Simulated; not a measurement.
# How the atoms of GeSe vibrate

GeSe (space group Pnma, No. 62), a = 11.206 Å, b = 3.887 Å and c = 4.514 Å. Drawn is one of the zone-centre modes. The arrows give direction and relative size of each atom's displacement. Modes computed with PBE by linear response (a plane-wave cutoff of 420 eV and 4 × 6 × 6 k-points), at the computed lattice constants.

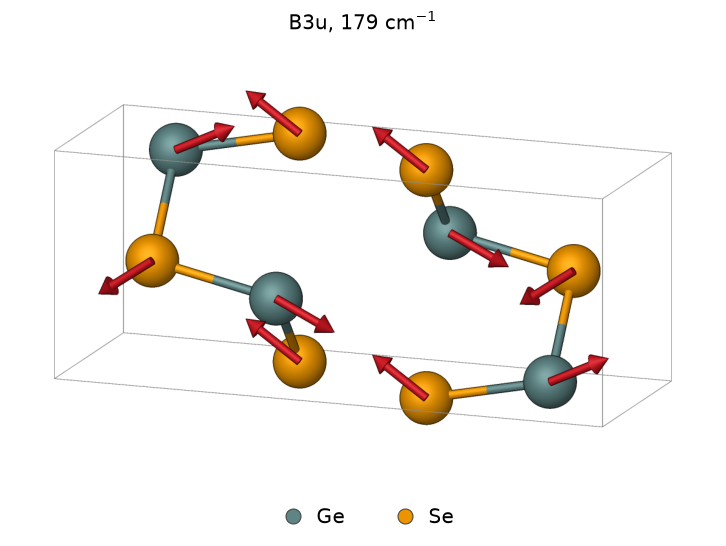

The B3u mode at 179 cm⁻¹: Se has 52 % of the kinetic energy.

Its layers are held together partly by dispersion forces, which PBE leaves out, so spacings and soft modes between them are uncertain.

Run time: 6.7 s on 1 × NVIDIA GB200 with 16 threads of Arm Neoverse V2, shared host (DFPT phonons, PBE, GeSe, 8 atoms, k-mesh 4×6×6, cutoff 420 eV).
